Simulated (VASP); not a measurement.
# Density of states of TiSe₂

TiSe₂ in the trigonal space group P3̄m1, with a = 3.472 Å and c = 5.909 Å. Calculated in VASP with the PBEsol functional (11 × 11 × 6 k-points). The cell was relaxed with PBEsol. Zero is the Fermi level.

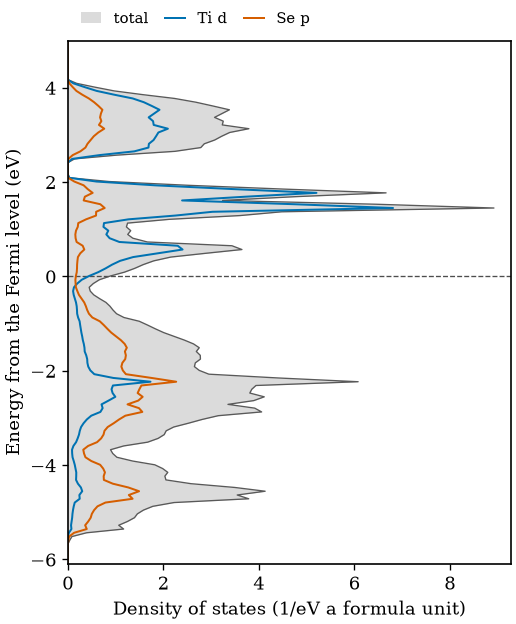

At the Fermi level there are 0.85 states per eV and formula unit. By $\gamma = \pi^2 k_B^2 N(E_F)/3$ this means an electronic heat capacity of 2.0 mJ/(mol K²) times the temperature, before electron–phonon coupling raises it. From about −5.6 eV up to zero the filled states follow one another without a break and hold 12 electrons a formula unit; taken together they are mainly Se p (about 40 %). The run's other 12 electrons a formula unit lie deeper. Shares are parts of the total, and like the curves by orbital they count only what lies inside spheres round the atoms. Spin–orbit coupling isn't included.

Run time: 18 s on 2 MPI ranks of Intel Xeon 6975P-C (Granite Rapids), shared host (VASP, SCF and DOS, PBEsol, TiSe2, 3 atoms, k-mesh 11×11×6, cutoff 400 eV).
